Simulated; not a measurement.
# InGaAs2 (100): surface energy and levels, part 2 of 3

The task, for InGaAs2: compute energy, relaxation and work function or band edges of the (100) face.

DFT PBE, scalar-relativistic, plane waves, PAW.

### 4 Single point on the unrelaxed (100) slab

A dipole layer in the vacuum cancels the field that periodic copies would set up if the slab's two faces differ.

The input, input.yaml:

```yaml
crystal:
  lattice:
    - [4.2090815502, 0.0, 0.0]
    - [0.0, 5.9997409559, 0.0]
    - [0.0, 0.0, 27.6272446506]
  atoms:
    - { symbol: Ga, position: [0.5, 0.0, 0.2714711545] }
    - { symbol: As, position: [0.0, 0.2307285583, 0.2714711545] }
    - { symbol: In, position: [0.0, 0.5, 0.3476474363] }
    - { symbol: As, position: [0.5, 0.7692714417, 0.3476474363] }
    - { symbol: Ga, position: [0.5, 0.0, 0.4238237182] }
    - { symbol: As, position: [0.0, 0.2307285583, 0.4238237182] }
    - { symbol: In, position: [0.0, 0.5, 0.5] }
    - { symbol: As, position: [0.5, 0.7692714417, 0.5] }
    - { symbol: Ga, position: [0.5, 0.0, 0.5761762818] }
    - { symbol: As, position: [0.0, 0.2307285583, 0.5761762818] }
    - { symbol: In, position: [0.0, 0.5, 0.6523525637] }
    - { symbol: As, position: [0.5, 0.7692714417, 0.6523525637] }
    - { symbol: Ga, position: [0.5, 0.0, 0.7285288455] }
    - { symbol: As, position: [0.0, 0.2307285583, 0.7285288455] }
basis:
  ecutwfc: 420
kpoints:
  mp_grid: { grid: [8, 6, 1] }
hamiltonian:
  xc: pbe
scf:
  occupations: { method: gaussian, width: 0.1 }
output:
  forces: true
  stress: true
  eigenvalues: true
  write_density: true
  write_potential: true
  elf: true
  volumetric_format: npy
efield:
  axis: 3
  dipole_correction: true
  ramp_width: 0.04
```

Started as:

```console
dft run input.yaml --threads 1 --pin off --max-ram 2560MiB --backend cpu --events-out ev --progress --plain --runs-dir out
```

The log of the run:

```text
Warning: RAYON_NUM_THREADS=1 ignored (pool sized by the plan → 1); use --threads N
Engine: dft, x86_64-unknown-linux-gnu
Pseudopotentials: kind: paw
Pseudopotential: Ga, paw, valence charge 13, recommended cutoff 420 eV (normal), Ga.paw
Pseudopotential: As, paw, valence charge 15, recommended cutoff 420 eV (normal), As.paw
Pseudopotential: In, paw, valence charge 13, recommended cutoff 420 eV (normal), In.paw
Functional definition: PBE
  parameter kappa = 0.804
  parameter beta = 0.06672455060314922
  exchange = pbe_x(kappa = kappa, mu = beta*pi^2/3)
  correlation = pbe_c(beta = beta)
Crystal: 14 atoms, lattice volume = 697.682 Å³
Basis set: ecut = 420 eV, 13595 PW (Γ), exchange–correlation on 60×90×384 points (8 copies of the dense FFT grid, shifted against one another)
Bands: 118, of which v1, the nominal top of the filled ones, is band 98 counted from 1 (97 counted from 0)
Symmetry: 2 space group operations
k-points: 20 of 48 (time reversal used)
Non-local potential: Ga, projectors of the file, l = 0: 2, l = 1: 2, l = 2: 3, l = 3: 1
Non-local potential: As, projectors of the file, l = 0: 2, l = 1: 2, l = 2: 3, l = 3: 1
Non-local potential: In, projectors of the file, l = 0: 2, l = 1: 2, l = 2: 2, l = 3: 2
PAW form: soft (Blöchl's): semilocal exchange-correlation on the pseudo side does not see the compensation charge
PAW one-centre angular grid: Ga, 590 points (default); XC on 64 Gauss nodes
PAW one-centre angular grid: As, 590 points (default); XC on 64 Gauss nodes
PAW one-centre angular grid: In, 590 points (default); XC on 64 Gauss nodes
Initial density: superposition of atomic densities (neutral atoms: chi_scale 0, normalization atom), corrected by the library's trained network
Initial wavefunctions: pseudopotential atomic-orbital guess
Functional: x = pbe(κ = 0.804, μ = 0.2195149727645171), c = pbe(β = 0.06672455060314922)
SCF iter   1: F=—  HF=-65919.410603 eV  |F-HF|=—  |Δ(HF+E_count)|=         —  Δρ=2.40e-3  dr2=1.14e-1  ethr=1.77e-3  p=0.000 e·Å  D=5.97e-14 V/Å  ΔV_dip=-0.00 eV  dr2_dipole=4.54e-10  V_vac-E_F(+/−)=4.70/4.70 eV  ⟨swp⟩=6.2  Hψ=8846  notcnv=0  defer=51
efield: sawtooth ramp at fractional position 0.9800 (placed from the atoms, in the widest stretch of the axis that holds none; the zero of the levels goes with the place), width 0.0400; the density the first Hamiltonian is built on has a dipole p = 0.000 e·Å; the dipole correction subtracts the counter field D = 5.97e-14 V/Å, which shifts the + side's vacuum level by -0.00 eV against the − side's; the planar-averaged density in the ramp window peaks in size at 1.4e-5 e/Å³
preconditioner: auto → LDOS  [insulator: Δε(μ)=0.193 eV  Ē_g=13.671 eV  σ=0.100 eV  W_gap=0.80  n_scr=140 (ndim 8)  ℏωp=15.8 eV  f_vac=0.457  D(μ)=1.28/eV (n_scr^D=4)  ε∞_Penn≈2.3  β→1.0]
SCF iter   2: F=—  HF=-65919.422219 eV  |F-HF|=—  |Δ(HF+E_count)|=   1.16e-2  Δρ=2.46e-3  dr2=1.81e-1  ethr=5.84e-5  p=0.000 e·Å  D=1.63e-6 V/Å  ΔV_dip=-0.00 eV  dr2_dipole=2.56e-10  V_vac-E_F(+/−)=4.60/4.60 eV  ⟨swp⟩=2.2  Hψ=4143  notcnv=0  defer=243
SCF iter   3: F=—  HF=-65919.385544 eV  |F-HF|=—  |Δ(HF+E_count)|=   3.67e-2  Δρ=5.87e-4  dr2=1.22e-2  ethr=5.84e-5  p=0.000 e·Å  D=1.99e-7 V/Å  ΔV_dip=-0.00 eV  dr2_dipole=1.07e-11  V_vac-E_F(+/−)=4.69/4.69 eV  ⟨swp⟩=2.0  Hψ=3134  notcnv=0  defer=243
SCF iter   4: F=—  HF=-65919.383105 eV  |F-HF|=—  |Δ(HF+E_count)|=   2.44e-3  Δρ=2.07e-4  dr2=7.22e-4  ethr=6.21e-6  p=0.000 e·Å  D=9.97e-8 V/Å  ΔV_dip=-0.00 eV  dr2_dipole=3.18e-10  V_vac-E_F(+/−)=4.68/4.68 eV  ⟨swp⟩=2.0  Hψ=3379  notcnv=0  defer=243
SCF iter   5: F=—  HF=-65919.382885 eV  |F-HF|=—  |Δ(HF+E_count)|=   2.21e-4  Δρ=5.57e-5  dr2=4.90e-5  ethr=3.68e-7  p=0.000 e·Å  D=1.68e-7 V/Å  ΔV_dip=-0.00 eV  dr2_dipole=9.65e-11  V_vac-E_F(+/−)=4.68/4.68 eV  ⟨swp⟩=2.0  Hψ=3379  notcnv=0  defer=243
SCF iter   6: F=—  HF=-65919.382967 eV  |F-HF|=—  |Δ(HF+E_count)|=   8.19e-5  Δρ=2.04e-5  dr2=4.27e-6  ethr=2.50e-8  p=0.000 e·Å  D=1.38e-7 V/Å  ΔV_dip=-0.00 eV  dr2_dipole=3.29e-11  V_vac-E_F(+/−)=4.68/4.68 eV  ⟨swp⟩=2.0  Hψ=3622  notcnv=0  defer=186
SCF iter   7: F=—  HF=-65919.382969 eV  |F-HF|=—  |Δ(HF+E_count)|=   2.47e-6  Δρ=7.97e-6  dr2=6.26e-7  ethr=2.18e-9  p=0.000 e·Å  D=3.41e-8 V/Å  ΔV_dip=-0.00 eV  dr2_dipole=1.01e-12  V_vac-E_F(+/−)=4.68/4.68 eV  ⟨swp⟩=2.0  Hψ=3265  notcnv=0  defer=186
SCF iter   8: F=-65919.382970 eV  HF=-65919.382970 eV  |F-HF|=1.13e-7  |Δ(HF+E_count)|=   5.37e-7  Δρ=2.95e-6  dr2=6.64e-8  ethr=5.10e-11  p=0.000 e·Å  D=8.66e-9 V/Å  ΔV_dip=-0.00 eV  dr2_dipole=1.40e-13  V_vac-E_F(+/−)=4.68/4.68 eV  ⟨swp⟩=17.9  Hψ=19953  notcnv=0
SCF 1 converged in 8 iterations: F = -65919.382970 eV  dr2 = 6.64e-8
WARN: The output density's exchange-correlation potential varies sharply where the density is thin. Do not read a vacuum level from v_tot or v_xc, or from such a field of the output density. On a cell that repeats whose density bears no net charge and no dipole along the vacuum's axis use v_es (v_loc + v_h of the components); under efield.dipole_correction with no amplitude use v_es + v_field, which holds any external_charges[].barrier, or the levels of the report's work_function block, which leave it out; under a non-zero efield.amplitude the vacuum is tilted and has no level; on a cell that repeats and bears such a dipole with no correction it is tilted too, and efield.dipole_correction with no amplitude gives each side of its ramp a level where efield: is served; in a cell that repeats whose density bears a net charge (total_charge, or a fill off its count) it is curved and has none; of a slab under crystal.periodic whose density bears no net charge use v_es, which has a level on each side, short of where the two are joined; of another it falls or rises all the way out and has none; of a slab beside external_charges read slab_vacuum_level instead, which it has where they leave it neutral. The grid or the basis barely resolves most such structure, and the values can differ between equally converged runs; as a rule a tighter scf.convergence.dr2_threshold does not remove it. Where the density itself ripples (under the LDA too) a higher basis.ecutwfc lessens it. The files hold the spikes' plane waves up to the density's cutoff. Files: v_tot_of_output_density and the like, and their columns of v_z.tsv (output.write_potential); v_xc_of_output_density and the like, and their columns of v_comp_z.tsv (output.write_potential_components). Measured: with its Gaussian average of σ = 0.25 Å subtracted twice, the exchange-correlation potential is over 0.1 eV at 113 of the grid points where the equally averaged density (valence and model cores) is under 1e-3 e/Å³, and 0.189 eV at the most among them, at an averaged density of 1.5e-8 e/Å³. The input density's (outcome.potential() and, of a run that writes arrays, v_tot and v_xc) is over 0.1 eV, so measured, at 179 points of its own thin density, 0.170 eV at the most. See output.write_potential in the manual, Limitations
SCF converged after 8 iterations
Free energy (F): -65919.382970 eV
Harris-Foulkes:  -65919.382970 eV  (|F-HF|=1.13e-7)
Internal energy: -65919.373223 eV  (E = F + TS)
E sigma→0 (E₀):  -65919.378096 eV
Entropy (-TS):   -0.009746 eV (-0.696 meV/atom)
Fermi energy:    1.691030 eV
Dipole field:    D = -0.000000 V/Å  (p = -0.000001 e·Å, saw-weighted, corrected)
Work function:   Φ+ = 4.6807 eV   Φ− = 4.6807 eV
Levels:          The Fermi level and band energies are counted from a zero that moves with the ramp; work functions are not
--- Per-component energies (eV) ---
  E_band       = -3426.038603
  E_kinetic    = 1902.556291
  E_local      = -166982.118456  (includes V_loc(G=0)·N_el)
  E_nonlocal   = -1896.520338
  E_hartree    = 82776.277379
  E_xc         = -1469.732360
  E_vxc        = -1074.599123  (∫ρ·V_xc dr)
  E_paw        = -33264.566590  (= ΣΔE_a)
  E_vpaw       = -927.950137  (= ΣTr[D̂ρ^β])
  E_aug_tail   = -0.000280  (compensation charges beyond the density's cutoff)
  E_efield     = 0.000000  (sawtooth field / dipole correction)
  E_vefield    = 0.000000  (∫n·V_field dr)
  E_ewald      = 53014.731130
  E_smearing   = -0.009746  (= −TS)
  E_closure    = 0.000000  (closes the sum)
  Σ components = -65919.382970   (vs F -65919.382970, Δ=0.00e0)
--- Forces (eV/Å), atoms counted from 1 ---
  atom   1  Ga     0.00000000     1.01083272     1.24415454
  atom   2  As     0.00000000    -0.39024388    -1.38384057
  atom   3  In     0.00000000    -0.16434791     0.20266644
  atom   4  As     0.00000000    -0.49364506    -0.29494961
  atom   5  Ga     0.00000000     0.20022321     0.13540156
  atom   6  As     0.00000000    -0.08199195     0.01274787
  atom   7  In     0.00000000    -0.05102080    -0.00000009
  atom   8  As     0.00000000    -0.11057026    -0.00000016
  atom   9  Ga     0.00000000     0.20022333    -0.13540150
  atom  10  As     0.00000000    -0.08199208    -0.01274773
  atom  11  In     0.00000000    -0.16434791    -0.20266646
  atom  12  As     0.00000000    -0.49364507     0.29494976
  atom  13  Ga     0.00000000     1.01083264    -1.24415460
  atom  14  As     0.00000000    -0.39024391     1.38384049
  max |Σ_I F_I| component: 6.31e-5 eV/Å
--- Stress (GPa, compression-positive) ---
       -0.790643      -0.000000      -0.000000
       -0.000000      -0.417487      -0.000000
       -0.000000      -0.000000       0.440278
  P = ⅓ Tr σ = -0.2560 GPa (-2.560 kbar)
--- Band table (eV; the first three rows and the last of 20) ---
  k-point 0: bands = ["-33.5538", "-33.5538", "-33.5467", "-33.5467", "-33.5448", "-33.5447", "-33.5408", "-33.5408", "-33.5298", "-33.5270", "-33.5270", "-33.5258", "-33.5247", "-33.5247", "-33.5203", "-33.4885", "-33.4885", "-33.4873", "-33.4872", "-33.4742", "-33.4742", "-33.4700", "-33.4700", "-33.4694", "-33.4691", "-33.1504", "-33.1504", "-33.1482", "-33.1482", "-33.0462", "-33.0462", "-33.0333", "-33.0333", "-33.0051", "-33.0051", "-13.3648", "-13.3648", "-13.3490", "-13.3489", "-13.3052", "-13.3052", "-13.2972", "-13.2860", "-13.2850", "-13.2595", "-13.2427", "-13.2417", "-13.2391", "-13.2388", "-13.2184", "-13.2157", "-13.2047", "-13.2046", "-13.1941", "-13.1911", "-12.8242", "-12.8030", "-12.7676", "-12.7661", "-12.7277", "-12.7147", "-12.7094", "-12.6682", "-12.6682", "-12.6586", "-12.6503", "-12.6219", "-12.6210", "-12.6059", "-12.6050", "-10.2809", "-9.9176", "-9.3973", "-8.8741", "-8.4736", "-8.2883", "-8.2609", "-4.5139", "-4.3297", "-3.8904", "-3.5561", "-2.3150", "-1.6388", "-1.5523", "-1.0241", "-0.8668", "-0.7353", "-0.7060", "-0.3773", "-0.0246", "0.1148", "0.3737", "0.4308", "0.7530", "1.0953", "1.4051", "1.5270", "1.6126", "1.8363", "2.3355", "3.0847", "3.3859", "3.4510", "3.8206", "3.8911", "4.1508", "4.3143", "4.5693", "5.3286", "5.4511", "5.4674", "5.8503", "5.8696", "5.9271", "5.9998", "6.2443", "6.4624", "6.5321"]
  k-point 1: bands = ["-33.5538", "-33.5538", "-33.5467", "-33.5467", "-33.5448", "-33.5447", "-33.5408", "-33.5408", "-33.5298", "-33.5270", "-33.5270", "-33.5258", "-33.5247", "-33.5247", "-33.5204", "-33.4885", "-33.4885", "-33.4873", "-33.4872", "-33.4742", "-33.4742", "-33.4700", "-33.4700", "-33.4694", "-33.4691", "-33.1504", "-33.1504", "-33.1482", "-33.1482", "-33.0462", "-33.0462", "-33.0333", "-33.0333", "-33.0051", "-33.0051", "-13.3650", "-13.3649", "-13.3488", "-13.3487", "-13.3052", "-13.3052", "-13.2967", "-13.2860", "-13.2848", "-13.2594", "-13.2426", "-13.2418", "-13.2389", "-13.2386", "-13.2183", "-13.2156", "-13.2047", "-13.2046", "-13.1942", "-13.1912", "-12.8277", "-12.8055", "-12.7687", "-12.7673", "-12.7281", "-12.7149", "-12.7099", "-12.6684", "-12.6684", "-12.6585", "-12.6495", "-12.6218", "-12.6209", "-12.6053", "-12.6044", "-10.1939", "-9.8409", "-9.3436", "-8.8678", "-8.6048", "-8.4088", "-8.3907", "-4.2583", "-4.2374", "-3.9129", "-3.6728", "-2.6654", "-1.6005", "-1.3135", "-1.1453", "-0.6941", "-0.6149", "-0.6137", "-0.3003", "-0.1067", "0.1696", "0.3439", "0.3835", "1.0362", "1.1550", "1.2579", "1.3051", "1.6274", "2.0951", "2.1908", "2.9259", "3.1680", "3.4818", "3.8410", "3.9149", "4.0906", "4.1208", "4.3821", "5.4067", "5.6742", "5.7810", "5.8828", "6.0012", "6.0481", "6.1368", "6.1938", "6.4145", "6.4444"]
  k-point 2: bands = ["-33.5538", "-33.5538", "-33.5467", "-33.5467", "-33.5448", "-33.5447", "-33.5408", "-33.5408", "-33.5298", "-33.5270", "-33.5270", "-33.5258", "-33.5247", "-33.5247", "-33.5204", "-33.4885", "-33.4885", "-33.4873", "-33.4872", "-33.4742", "-33.4742", "-33.4700", "-33.4700", "-33.4694", "-33.4691", "-33.1504", "-33.1504", "-33.1482", "-33.1482", "-33.0462", "-33.0462", "-33.0333", "-33.0333", "-33.0051", "-33.0051", "-13.3653", "-13.3652", "-13.3485", "-13.3484", "-13.3053", "-13.3053", "-13.2959", "-13.2860", "-13.2845", "-13.2592", "-13.2423", "-13.2419", "-13.2385", "-13.2381", "-13.2180", "-13.2155", "-13.2047", "-13.2047", "-13.1944", "-13.1912", "-12.8346", "-12.8104", "-12.7708", "-12.7697", "-12.7288", "-12.7153", "-12.7108", "-12.6688", "-12.6688", "-12.6583", "-12.6480", "-12.6217", "-12.6208", "-12.6040", "-12.6031", "-9.9481", "-9.6277", "-9.2080", "-9.0027", "-8.9256", "-8.6283", "-8.5865", "-4.2473", "-4.0206", "-3.5586", "-3.5287", "-3.1313", "-2.2532", "-1.4915", "-0.6771", "-0.5895", "-0.3639", "-0.1419", "-0.0964", "0.2674", "0.3114", "0.4091", "0.6393", "0.7966", "0.9172", "0.9204", "1.3234", "1.3374", "2.0399", "2.0910", "2.8538", "3.0026", "3.4541", "3.7190", "3.7824", "4.1274", "4.2172", "4.4631", "5.3022", "5.4358", "5.8574", "6.0658", "6.3094", "6.3351", "6.4115", "6.4187", "6.5880", "6.6263"]
  k-point 19: bands = ["-33.5537", "-33.5537", "-33.5467", "-33.5467", "-33.5448", "-33.5446", "-33.5410", "-33.5410", "-33.5299", "-33.5271", "-33.5271", "-33.5259", "-33.5242", "-33.5242", "-33.5198", "-33.4887", "-33.4887", "-33.4867", "-33.4866", "-33.4741", "-33.4741", "-33.4702", "-33.4701", "-33.4693", "-33.4690", "-33.1499", "-33.1499", "-33.1484", "-33.1484", "-33.0462", "-33.0462", "-33.0335", "-33.0335", "-33.0048", "-33.0048", "-13.3621", "-13.3620", "-13.3371", "-13.3370", "-13.3318", "-13.3318", "-13.2906", "-13.2862", "-13.2861", "-13.2722", "-13.2621", "-13.2350", "-13.2186", "-13.2185", "-13.2111", "-13.2106", "-13.2078", "-13.2061", "-13.2013", "-13.1980", "-12.8168", "-12.7885", "-12.7710", "-12.7703", "-12.7614", "-12.7256", "-12.7217", "-12.6821", "-12.6769", "-12.6710", "-12.6400", "-12.6385", "-12.6333", "-12.5859", "-12.5859", "-8.9389", "-8.8084", "-8.7211", "-8.5402", "-8.4808", "-8.0131", "-7.9846", "-4.8313", "-4.6120", "-4.3728", "-4.3488", "-4.1046", "-3.8930", "-3.7953", "-1.4330", "-1.4098", "-1.3802", "-1.1620", "-0.7088", "-0.6576", "-0.5945", "-0.4515", "0.0060", "0.2479", "0.2866", "0.2943", "1.1069", "1.5104", "1.5221", "2.0396", "3.4153", "3.5505", "4.3530", "4.6739", "5.1552", "5.4516", "5.6594", "5.7806", "5.8672", "5.9623", "5.9898", "6.0329", "6.2206", "6.4879", "6.5141", "6.6055", "6.8160", "7.2846"]
```

Run time: 5.6 min. Hardware: 1 thread of Intel Xeon at 2.50GHz (Skylake/Cascade Lake), shared host; peak memory 1.6 GiB.

This gives work function 4.68 eV.

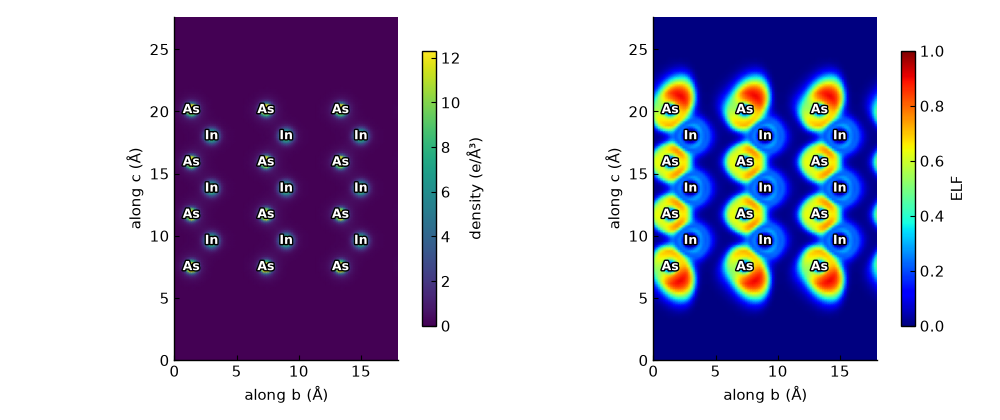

Density (left) and ELF (right) in a lattice plane of the grid's cell (edges 6.00 and 27.63 Å, at 0.000 of the third edge), which holds As and In. Only atoms in the plane are labelled; the density scale stops at 12.31 e/Å³. Both are smooth fields of the valence electrons: close to the nuclei they are not physical.

Maxima of ELF outside the ion cores: 0.90 beside As, off the lines to its neighbours, 1.4 Å from As; 0.77 on the As–Ga line, 1.1 Å from As; 0.75 on the As–In line, 1.0 Å from As.

(Continued in part 3 of 3.)
